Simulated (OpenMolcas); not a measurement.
# Ho²⁺ among point charges: CASSCF levels and susceptibility

How does a field of 6 point charges split the states of Ho²⁺, and what χT follows?

Method: state-averaged CASSCF, spin-orbit coupling by RASSI with atomic mean-field integrals. Code: OpenMolcas 26.06.

## (1) What is computed

- Species: Ho²⁺ (holmium, Z = 67, 65 electrons)
- Basis: ANO-RCC-VDZP [7s6p4d2f1g], 68 functions
- Scalar Hamiltonian: DKH2, point nucleus
- Inactive shells: 1s 2s 2p 3s 3p 3d 4s 4p 4d 5s 5p
- Active space: 11 electrons in 7 orbitals (4f)
- Some configurations of this space: 4f¹¹
- Orbitals: optimised for the highest spin of each parity, averaged over all roots

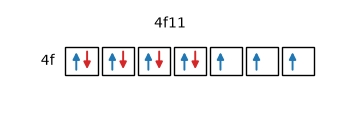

Outer shells as boxes.

The ion sits among 6 point charges of -1 e arranged as a tetragonal octahedron (D4h), 2.53 Å from the ion, with the axial distance 2.479 Å.

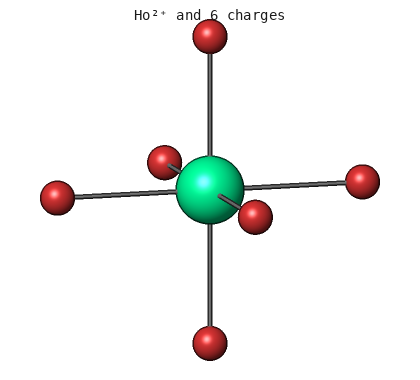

The ion and the point charges (red).

Each step is its own input file, run in one work folder so that later steps find the files of earlier ones. Labels, J, g values, rates, χT and fits are worked out afterwards by a script from the matrices that RASSI stores. The input lists half of the charges; inversion (Group=XYZ) makes the rest.

## (2) Basis and integrals

File a.inp:

```
&GATEWAY
Coord
1

Ho 0.0 0.0 0.0
Basis=ANO-RCC-VDZP
Group=XYZ
NoMove
AngMom=0.0 0.0 0.0
AMFI
XField
3 Angstrom 0
2.530000 0.000000 0.000000 -1.000000
0.000000 2.530000 0.000000 -1.000000
0.000000 0.000000 2.479400 -1.000000
&SEWARD
```

On the command line:

```
$ OMP_NUM_THREADS=1 MOLCAS_MEM=2252 MOLCAS_PROJECT=a pymolcas a.inp > a.log
```

The program printed:

```text
Basis set label: HO.ANO-RCC...7S6P4D2F1G.

      Electronic valence basis set:
      ------------------
      Associated Effective Charge  67.000000 au
      Associated Actual Charge     67.000000 au
      Nuclear Model: Point charge

      Shell  nPrim  nBasis  Cartesian Spherical Contaminant
         s      25       7        X
         p      22       6        X
         d      15       4                 X
         f      11       2                 X
         g       4       1                 X
                  Relativistic Douglas-Kroll-Hess integrals:
                    - DKH order of Hamiltonian: 2
                    - DKH order of Properties : 0
                  Atomic mean-field integrals
```

## (3) Reference wave functions, quartets of odd parity, 35 roots

File a.inp:

```
&RASSCF
FileOrb=start.orb
Symmetry=2
Spin=4
nActEl=11 0 0
Inactive=15 12
Ras2=0 7
CIRoot=35 35 1
SDav=35
CIMx=300
Iter=120 100
PrWF=0.3
OrbListing=Nothing
MaxOrb=0
>>> COPY $Project.JobIph JOB001
```

start.orb holds the contracted functions of the basis, ordered by shell, or the orbitals of the step before.

The program printed, shortened:

```text
[...]
      Number of active orbitals                  7
[...]
      Spin quantum number                      1.5
[...]
      Active orbitals                            0   7
[...]
      Number of CSFs                            35
      Number of root(s) required                35
[...]
      Convergence after 10 iterations
[...]
      Natural orbitals and occupation numbers for root  1
      sym 2:   1.503993   1.795293   1.575290   1.492641   1.575290   1.553501   1.503993
      Natural orbitals and occupation numbers for root  2
      sym 2:   1.990548   1.847713   1.458031   1.544500   1.383953   1.621760   1.153495
      Natural orbitals and occupation numbers for root  3
      sym 2:   1.153495   1.847713   1.383953   1.544500   1.990548   1.621760   1.458031
::    RASSCF root number  1 Total energy: -12606.78185271
::    RASSCF root number  2 Total energy: -12606.78177392
::    RASSCF root number  3 Total energy: -12606.78177392
[...]
::    RASSCF root number 27 Total energy: -12606.66100076
::    RASSCF root number 28 Total energy: -12606.66028168
::    RASSCF root number 29 Total energy: -12606.66027760
::    RASSCF root number 30 Total energy: -12606.66027760
```

## (4) Reference wave functions, doublets of odd parity, 112 roots

File a.inp:

```
&RASSCF
FileOrb=start.orb
Symmetry=2
Spin=2
nActEl=11 0 0
Inactive=15 12
Ras2=0 7
CIRoot=112 112 1
SDav=112
CIMx=300
Iter=120 100
PrWF=0.3
OrbListing=Nothing
MaxOrb=0
CIOnly
>>> COPY $Project.JobIph JOB002
```

The program printed, shortened:

```text
[...]
      Number of active orbitals                  7
[...]
      Spin quantum number                      0.5
[...]
      Active orbitals                            0   7
[...]
      Number of CSFs                           112
      Number of root(s) required               112
[...]
      Natural orbitals and occupation numbers for root  1
      sym 2:   1.614609   1.541210   1.545507   1.571622   1.588577   1.584341   1.554134
      Natural orbitals and occupation numbers for root  2
      sym 2:   1.614609   1.541210   1.545507   1.571622   1.588577   1.584341   1.554134
      Natural orbitals and occupation numbers for root  3
      sym 2:   1.562022   1.535727   1.605930   1.555781   1.605930   1.572589   1.562022
::    RASSCF root number  1 Total energy: -12606.70654388
::    RASSCF root number  2 Total energy: -12606.70654388
::    RASSCF root number  3 Total energy: -12606.70650398
[...]
::    RASSCF root number 27 Total energy: -12606.66827892
::    RASSCF root number 28 Total energy: -12606.66806252
::    RASSCF root number 29 Total energy: -12606.66798701
::    RASSCF root number 30 Total energy: -12606.66774645
```

CIOnly: the orbitals of an earlier block are kept, and only the CI is solved.

## (5) State interaction with spin-orbit coupling

File a.inp:

```
&RASSI
NrOfJobIphs=2 35 73
1 2 3 4 5 6 7 8 9 10 11 12 13 14 15 16 17 18 19 20 21 22 23 24 25 26 27
28 29 30 31 32 33 34 35
1 2 3 4 5 6 7 8 9 10 11 12 13 14 15 16 17 18 19 20 21 22 23 24 25 26 27
28 29 30 31 32 33 34 35 36 37 38 39 40 41 42 43 44 45 46 47 48 49 50 51
52 53 54 55 56 57 58 59 60 61 62 63 64 65 66 67 68 69 70 71 72 73
IphNames
JOB001
JOB002
EJob
SpinOrbit
DIPRint=1.0
SOCoupling=1000.0
Subsets=2
Property=9
'ANGMOM' 1 'ANGMOM' 2 'ANGMOM' 3 'MLTPL  1' 1 'MLTPL  1' 2 'MLTPL  1' 3
'AMFI' 1 'AMFI' 2 'AMFI' 3
SOProperty=3
'ANGMOM' 1 'ANGMOM' 2 'ANGMOM' 3
```

On the command line:

```
$ OMP_NUM_THREADS=1 MOLCAS_MEM=2252 MOLCAS_PROJECT=a pymolcas a.inp > a.log
```

The program printed:

```text
SPIN-FREE ENERGIES:
  (Shifted by EMIN (a.u.) =     -12606.7818527131)

 SF State       Relative EMIN(au)   Rel lowest level(eV)    D:o, cm**(-1)      L_eff

     1             0.0000000000        0.0000000000              0.0000         6.0
     2             0.0000787890        0.0021439566             17.2922         6.0
     3             0.0000787890        0.0021439566             17.2922         6.0
     4             0.0000941209        0.0025611588             20.6571         6.0
     5             0.0001219884        0.0033194728             26.7734         6.0
     6             0.0001844312        0.0050186280             40.4780         6.0
     7             0.0001844312        0.0050186280             40.4780         6.0
     8             0.0006402162        0.0174211698            140.5112         6.0
     9             0.0006482775        0.0176405292            142.2805         6.0
    10             0.0006482775        0.0176405292            142.2805         6.0
    11             0.0006562184        0.0178566123            144.0233         6.0
    12             0.0008339144        0.0226919678            183.0231         6.0
    13             0.0008339366        0.0226925708            183.0279         6.0
    36             0.0753088342        2.0492577765          16528.3786         5.0
    37             0.0753088342        2.0492577765          16528.3786         5.0
    38             0.0753487325        2.0503434640          16537.1353         5.0
    39             0.0753936589        2.0515659723          16546.9955         5.0
    40             0.0753936589        2.0515659723          16546.9955         5.0
    41             0.0754060827        2.0519040420          16549.7222         5.0
    42             0.0755006639        2.0544777264          16570.4804         5.0
    43             0.0755301463        2.0552799842          16576.9510         5.0
    44             0.0755328393        2.0553532649          16577.5421         5.0
    45             0.0755483532        2.0557754197          16580.9470         5.0
    46             0.0755483532        2.0557754197          16580.9470         5.0
    14             0.0764354217        2.0799137816          16775.6360         3.0
    15             0.0769035868        2.0926532039          16878.3864         3.0
    16             0.0769048768        2.0926883059          16878.6695         3.0
    17             0.0769048768        2.0926883059          16878.6695         3.0
    18             0.0770398371        2.0963607643          16908.2899         0.0
    19             0.0773761768        2.1055130341          16982.1079         3.0
    20             0.0773761768        2.1055130341          16982.1079         3.0
    21             0.0775237132        2.1095277031          17014.4884         3.0
    47             0.1001612434        2.7255262808          21982.8520         4.0
    48             0.1001879264        2.7262523614          21988.7082         4.0
    49             0.1003695984        2.7311959099          22028.5806         4.0
    50             0.1003695984        2.7311959099          22028.5806         4.0
    51             0.1003923201        2.7318141996          22033.5675         4.0
    52             0.1003999711        2.7320223915          22035.2466         4.0
    53             0.1005777845        2.7368609410          22074.2722         4.0
    54             0.1005777845        2.7368609410          22074.2722         4.0
Eigenvalues of complex Hamiltonian:
   -----------------------------------
  (Shifted by EMIN (a.u.) =     -12606.7818527131)

 SO State       Relative EMIN(au)   Rel lowest level(eV)    D:o, cm**(-1)     J-value

     1            -0.0306080554        0.0000000000              0.0000         6.5
     2            -0.0306080554        0.0000000000              0.0000         6.5
     3            -0.0305821648        0.0007045177              5.6823         5.9
     4            -0.0305821648        0.0007045177              5.6823         5.9
     5            -0.0304764460        0.0035812733             28.8849         6.5
     6            -0.0304764460        0.0035812733             28.8849         6.5
     7            -0.0304646172        0.0039031517             31.4810         6.6
     8            -0.0304646172        0.0039031517             31.4810         6.6
     9            -0.0303673438        0.0065500956             52.8301         4.4
    10            -0.0303673438        0.0065500956             52.8301         4.4
    11            -0.0300325562        0.0156601304            126.3075         7.3
    12            -0.0300325562        0.0156601304            126.3075         7.3
    13            -0.0300297898        0.0157354086            126.9146         7.2
    14            -0.0300297898        0.0157354086            126.9146         7.2
    15            -0.0298339863        0.0210634915            169.8885         2.3
    16            -0.0298339863        0.0210634915            169.8885         2.3
    17            -0.0054102261        0.6856678641           5530.2843         5.4
    18            -0.0054102261        0.6856678641           5530.2843         5.4
    19            -0.0053450029        0.6874426780           5544.5991         5.9
    20            -0.0053450029        0.6874426780           5544.5991         5.9
    21            -0.0053393809        0.6875956623           5545.8330         5.3
    22            -0.0053393809        0.6875956623           5545.8330         5.3
    23            -0.0052442506        0.6901842879           5566.7117         4.2
    24            -0.0052442506        0.6901842879           5566.7117         4.2
    25            -0.0050097575        0.6965651698           5618.1770         6.2
    26            -0.0050097575        0.6965651698           5618.1770         6.2
    27            -0.0049963715        0.6969294223           5621.1149         6.3
    28            -0.0049963715        0.6969294223           5621.1149         6.3
    29            -0.0048336543        0.7013571824           5656.8272         2.1
    30            -0.0048336543        0.7013571824           5656.8272         2.1
    31             0.0108538209        1.1282351300           9099.8300         4.5
    32             0.0108538209        1.1282351300           9099.8300         4.5
    33             0.0108748561        1.1288075261           9104.4467         5.1
    34             0.0108748561        1.1288075261           9104.4467         5.1
    35             0.0109296220        1.1302977838           9116.4664         3.6
    36             0.0109296220        1.1302977838           9116.4664         3.6
    37             0.0110930737        1.1347455305           9152.3399         5.2
    38             0.0110930737        1.1347455305           9152.3399         5.2
    39             0.0111229027        1.1355572182           9158.8866         5.2
    40             0.0111229027        1.1355572182           9158.8866         5.2
    41             0.0112445644        1.1388678023           9185.5883         2.0
Weights of the five most important spin-orbit-free states for each spin-orbit state.

 SO State  Total energy (au)           Spin-free states, spin, and weights
 -------------------------------------------------------------------------------------------------------
    1        -0.030608       1 1.5  0.3061    3 1.5  0.2387    2 1.5  0.2387    5 1.5  0.0794    4 1.5  0.0521
    2        -0.030608       1 1.5  0.3061    3 1.5  0.2387    2 1.5  0.2387    5 1.5  0.0794    4 1.5  0.0521
    3        -0.030582       1 1.5  0.2901    4 1.5  0.1991    2 1.5  0.0976    3 1.5  0.0976    5 1.5  0.0929
    4        -0.030582       1 1.5  0.2901    4 1.5  0.1991    2 1.5  0.0976    3 1.5  0.0976    5 1.5  0.0929
    5        -0.030476       4 1.5  0.2339    5 1.5  0.1363    3 1.5  0.1351    2 1.5  0.1351   11 1.5  0.0797
    6        -0.030476       4 1.5  0.2339    5 1.5  0.1363    3 1.5  0.1351    2 1.5  0.1351   11 1.5  0.0797
    7        -0.030465       5 1.5  0.2746    4 1.5  0.1170    2 1.5  0.1084    3 1.5  0.1084    7 1.5  0.0882
    8        -0.030465       5 1.5  0.2746    4 1.5  0.1170    2 1.5  0.1084    3 1.5  0.1084    7 1.5  0.0882
    9        -0.030367       6 1.5  0.3440    7 1.5  0.3440   13 1.5  0.0936   12 1.5  0.0818    3 1.5  0.0267
   10        -0.030367       6 1.5  0.3440    7 1.5  0.3440   13 1.5  0.0936   12 1.5  0.0818    3 1.5  0.0267
   11        -0.030033       8 1.5  0.3723    9 1.5  0.2434   10 1.5  0.2434   11 1.5  0.1209   68 0.5  0.0098
   12        -0.030033       8 1.5  0.3723    9 1.5  0.2434   10 1.5  0.2434   11 1.5  0.1209   68 0.5  0.0098
```

These steps took 37 s in all on 1 thread of Arm Neoverse V1, shared host.

Spin-free states, with their symmetry labels:

| state | degeneracy | E (cm-1) | free-ion L (%) |
| --- | --- | --- | --- |
| 4A1 | 1 | 0 | I (100) |
| 4E | 2 | 17 | I (100) |
| 4A2 | 1 | 21 | I (100) |
| 4B2 | 1 | 27 | I (100) |
| 4E | 2 | 40 | I (100) |
| 4A1 | 1 | 141 | I (100) |
| 4E | 2 | 142 | I (100) |
| 4B1 | 1 | 144 | I (100) |
| quartet | 2 | 183 | I (100) |
| 2E | 2 | 16528 | H (100) |
| 2A2 | 1 | 16537 | H (100) |
| 2E | 2 | 16547 | H (100) |
| 2B2 | 1 | 16550 | H (100) |
| 2A1 | 1 | 16570 | H (100) |
| 2B1 | 1 | 16577 | H (100) |
| 2A2 | 1 | 16578 | H (100) |
| 2E | 2 | 16581 | H (100) |
| 4B1 | 1 | 16776 | F (100) |
| quartet | 3 | 16879 | F (100) |
| 4A1 | 1 | 16908 | S (100) |
| 4E | 2 | 16982 | F (100) |
| 4A2 | 1 | 17014 | F (100) |
| 2A1 | 1 | 21983 | G (100) |
| 2A2 | 1 | 21989 | G (100) |

With spin-orbit coupling:

| E (cm-1) | Degeneracy | Label | 2S+1 | J | abs mJ (%) | g |
| --- | --- | --- | --- | --- | --- | --- |
| 0.0 | 2 | E1/2 | 4 | 7.50 | 9/2 (58) | 4.72 7.82 7.82 |
| 5.7 | 2 | E3/2 | 4 | 7.50 | 11/2 (74) | 2.84 2.84 9.72 |
| 28.9 | 2 | E1/2 | 4 | 7.50 | 7/2 (60) | 1.20 7.26 7.26 |
| 31.5 | 2 | E3/2 | 4 | 7.50 | 5/2 (50) | 0.10 4.50 4.50 |
| 52.8 | 2 | E3/2 | 4 | 7.50 | 13/2 (93) | 1.61 1.61 14.47 |
| 126.3 | 2 | E1/2 | 4 | 7.50 | 1/2 (76) | 0.08 9.02 9.02 |
| 126.9 | 2 | E3/2 | 4 | 7.50 | 3/2 (60) | 0.06 8.95 8.95 |
| 169.9 | 2 | E1/2 | 4 | 7.50 | 15/2 (100) | 0.00 0.00 17.97 |
| 5530 | 2 | E1/2 | 4 | 6.50 | 9/2 (49) | 2.58 6.51 6.51 |
| 5545 | 2 | E3/2 | 4 | 6.50 | 5/2 (54) | 0.49 6.56 6.56 |
| 5546 | 2 | E1/2 | 4 | 6.50 | 7/2 (54) | 0.32 6.14 6.14 |
| 5567 | 2 | E3/2 | 4 | 6.50 | 11/2 (86) | 0.14 0.14 9.69 |
| 5618 | 2 | E3/2 | 4 | 6.50 | 3/2 (64) | 0.73 6.61 6.61 |
| 5621 | 2 | E1/2 | 4 | 6.50 | 1/2 (81) | 0.43 7.37 7.37 |
| 5657 | 2 | E3/2 | 4 | 6.50 | 13/2 (99) | 0.07 0.07 14.31 |
| 9100 | 2 | E1/2 | 4 | 5.50 | 7/2 (79) | 2.74 2.74 4.77 |
| 9104 | 2 | E3/2 | 4 | 5.50 | 5/2 (68) | 2.35 5.17 5.17 |
| 9116 | 2 | E1/2 | 4 | 5.50 | 9/2 (87) | 2.46 2.46 7.01 |
| 9152 | 2 | E3/2 | 4 | 5.50 | 3/2 (66) | 0.55 5.08 5.08 |
| 9159 | 2 | E1/2 | 4 | 5.50 | 1/2 (82) | 0.71 5.56 5.56 |
| 9186 | 2 | E3/2 | 4 | 5.50 | 11/2 (98) | 0.06 0.06 10.56 |
| 11583 | 2 | E3/2 | 4 | 4.50 | 5/2 (69) | 1.97 3.25 3.25 |
| 11587 | 2 | E1/2 | 4 | 4.50 | 7/2 (91) | 0.41 0.41 4.82 |
| 11655 | 2 | E3/2 | 4 | 4.50 | 3/2 (69) | 0.43 3.23 3.23 |

The table of states holds 24 of 76 computed; the rest, higher up, is left out. Principal g values are given for doublets only; a zero marks a field direction without first-order Zeeman splitting.

Powder χT (cm³ K/mol): 6.64 at 2 K, 8.32 at 5 K, 9.40 at 10 K, 10.36 at 20 K, 11.05 at 50 K, 11.29 at 100 K, 11.37 at 150 K, 11.40 at 200 K, 11.42 at 250 K, 11.43 at 300 K.

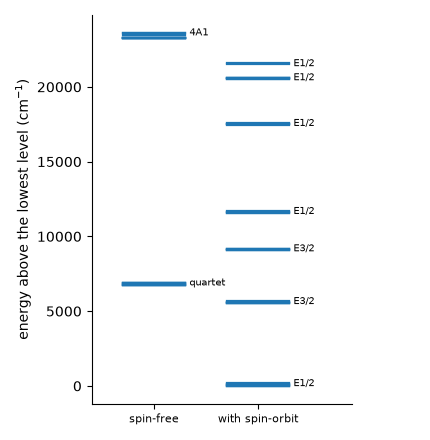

The states in the field without (left) and with (right) spin-orbit coupling.

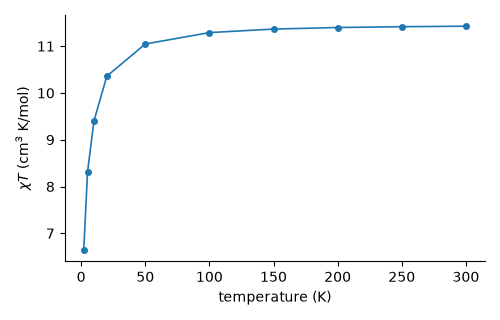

χT against temperature.

Stevens parameters of the J = 15/2 multiplet, 170 cm⁻¹ wide (cm⁻¹): B20 = 2.487e-01, B40 = 4.378e-03, B44 = 2.056e-02, B60 = 4.748e-06, B64 = -7.394e-05.

Orbitals of the lowest block (energies include the constant potential of the surroundings):

| shell | space | energy (hartree) | mean occupation | ⟨r²⟩ (bohr²) |
| --- | --- | --- | --- | --- |
| 1s | inactive | -2050.4081 | 2.000 | 0.000555 |
| 2s | inactive | -347.1351 | 2.000 | 0.00908 |
| 2p | inactive | -308.1131 | 6.000 | 0.00737 |
| 3s | inactive | -78.9064 | 2.000 | 0.0600 |
| 3p | inactive | -66.6659 | 6.000 | 0.0602 |
| 3d | inactive | -50.7190 | 10.000 | 0.0506 |
| 4s | inactive | -15.9036 | 2.000 | 0.305 |
| 4p | inactive | -11.7654 | 6.000 | 0.344 |
| 4d | inactive | -5.9795 | 10.000 | 0.417 |
| 4f | RAS2 |  | 11.000 | 0.850 |
| 5s | inactive | -1.4865 | 2.000 | 1.92 |
| 5p | inactive | -0.4212 | 6.000 | 2.66 |

## (6) What came out

| quantity | value |
| --- | --- |
| method | CASSCF |
| spin-free ground state | 4A1, 1-fold in its orbital part |
| first state of the same spin within the active space | 4E at 17.3 cm⁻¹ |
| lowest level | 2-fold E1/2, g = 4.72, 7.82, 7.82 |
| next level | 5.7 cm⁻¹ |
| χT at 300 K | 11.43 cm³ K/mol |
| effective moment at 300 K | 9.56 μB |

**Reading.** The spin-free ground state (4A1) comes to 100 % from free-ion I terms and keeps the highest spin of the shell. The doublets rest on orbitals optimised for another spin in at least one step, which raises them against the optimised states. Not all states of the active space went into the spin-orbit step. High states of lower spin are left out of the spin-orbit mixing, and CASSCF puts spin-flip levels too high. Point charges carry no covalency, so the field is a model and not that of real ligands.
